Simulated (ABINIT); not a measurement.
# BAs: how lattice vibrations change the gap

BAs, cubic, space group F4̄3m (No. 216); a = 4.777 Å. The shift comes from the electron–phonon self-energy, computed by ABINIT with LDA and summed on 24 × 24 × 24 phonon wavevectors, taken at the Kohn–Sham energies.

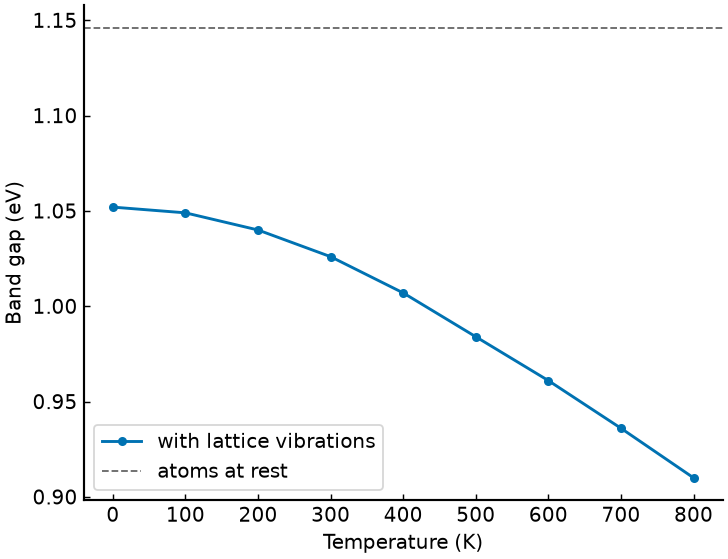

Zero-point motion lowers the gap by 94 meV. At 300 K the shift is −120 meV. Above about 500 K the curve is nearly straight, with a slope of −0.25 meV/K. Thermal expansion is left out, and the gap of the resting crystal, 1.15 eV, is that of LDA, which is too small as a rule.

Measured cost of this study's runs, whether or not they are used above (ABINIT, LDA, BAs, 2 atoms, cutoff 40 Ha, q-mesh 4×4×4), all on 4 MPI ranks of Arm Neoverse V2, shared host:

| run | k-mesh | dense mesh | wall time |
| --- | --- | --- | --- |
| phonons and first-order potentials by linear response | 8×8×8 | – | 40 min |
| electron-phonon self-energy | 24×24×24 | 24×24×24 | 2.2 min |

Each time is that of one step. Some steps read the files of earlier runs, which need not all be listed here.
